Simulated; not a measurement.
A series of runs on CsPbBr3 (Pm-3m).

```xyz
5
Lattice="5.9486 0.0000 0.0000 0.0000 5.9486 0.0000 0.0000 0.0000 5.9486" Properties=species:S:1:pos:R:3 pbc="T T T"
Cs    0.0000    0.0000    0.0000
Pb    2.9743    2.9743    2.9743
Br    2.9743    2.9743    0.0000
Br    2.9743    0.0000    2.9743
Br    0.0000    2.9743    2.9743
```

The cell and positions are those that the Materials Project relaxed with its own functionals (PBE, PBE+U or r2SCAN), kept fixed. Spin-orbit coupling is left out unless a run names it.

Gaps on one mesh (2×2×2 mesh, 878 empty bands, screening to 150 eV, PAW set soft_1 files) as the start is changed. Program: an electronic-structure code.

```tsv
run	exact-exchange fraction	start gap (eV)	G0W0 gap (eV)
PBE	0	1.622	2.716
PBE with 20 % screened exact exchange	0.2	2.216	3.106
PBE with 60 % screened exact exchange	0.6	3.489	3.819
PBE with 75 % screened exact exchange	0.75	3.988	4.060
PBE with 90 % screened exact exchange	0.9	4.493	4.286
```

Question: Fit the last column against the exact-exchange fraction by a straight line and predict the withheld run, PBE with 50 % screened exact exchange (exact-exchange fraction = 0.5). How good is the prediction?

Least squares: the means are x = 0.49 and y = 3.598 eV; Σ(x − x̄)(y − ȳ) = 1.002 and Σ(x − x̄)² = 0.572, so the slope is 1.751.

G0W0: 2.740 +1.7511 x eV, with an r.m.s. residual of 0.023 eV. It predicts 3.615 eV; the run gave 3.650 eV, a miss of +0.035 eV, 2 % of the range of the series. The prediction is good.

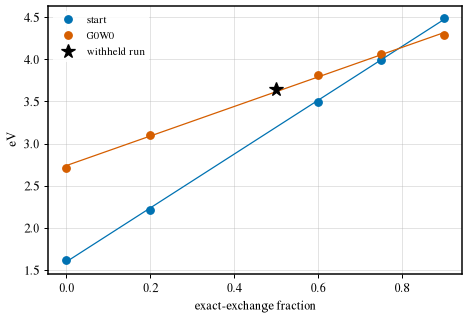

The fit and the withheld run.

The start's gap rises by 3.19 eV per unit and the G0W0 gap by 1.75 eV, 55 % of it: G0W0 removes part of the dependence on its start, not all.

Limits: not at the basis limit; no spin-orbit coupling; coarse k mesh.

Wall times in the study that this comes from, which may hold more runs than are used here (G0W0, CsPbBr3, 5 atoms, k-mesh 2×2×2, cutoff 420 eV, 878 empty bands, screening cutoff 150 eV, contour deformation), all on 1 × NVIDIA H100 80GB HBM3 (shared by up to 6 runs) with 3 threads of AMD EPYC 7R13 (Zen 3), shared host:

| level | runs | wall time |
| --- | --- | --- |
| PBE | 1 | 17 s |
| PBE-type hybrid | 5 | 45 to 60 s each |

[Paths, hosts, dates, memory and timing lines, banners, echoed tables and standing remarks are left out of the program output.]

[Logs are printed without paths, hosts, clocks, repeated set-up lines and the standing remarks that a program may print on its own settings, such as how far it seeks lower states.]

[Runs of the session that timed out or met a known fault of the program may be left out.]

[Cells called generated may have been cut or substituted from an entry of the Crystallography Open Database or the Materials Project.]

[Hosts, paths, dates, database ids (printed as entryN), source tags and the programs' standing remarks are cut or masked in the printed files.]
